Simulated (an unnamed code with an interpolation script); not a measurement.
# Density of states of LiNbO₃: LDA and G₀W₀

LiNbO₃, trigonal, space group R3c (No. 161); a = 5.152 Å and c = 13.869 Å. LDA levels and G₀W₀ quasiparticle levels, both computed with an electronic-structure code and interpolated to a dense mesh through Wannier functions; each level is drawn as a Gaussian (σ = 0.21 eV), and only the bands next to the gap are shown, the empty ones as far up as the interpolation can be trusted.

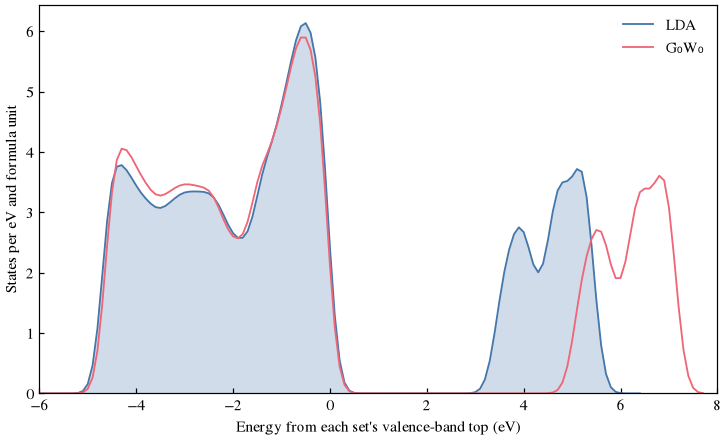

The quasiparticle correction widens the gap from 3.40 to 5.02 eV. The filled bands in the plot are 4.67 eV wide in LDA and 4.61 eV in G₀W₀. With larger bases and denser meshes the G₀W₀ gap would still shift a little. It also depends on the LDA levels that it starts from.

Wall times in the study that this comes from, which may hold more runs than are used here (LDA, LiNbO3, 10 atoms, k-mesh 4×4×4, cutoff 420 eV), all on 1 × NVIDIA GB200 (shared by up to 2 runs) with 16 threads of Arm Neoverse V2, shared host:

| run | empty bands | screening cutoff | frequencies | wall time |
| --- | --- | --- | --- | --- |
| SCF and Wannier overlaps | – | – | – | 53 s |
| G0W0 | 488 | 160 eV | contour deformation | 22 s |
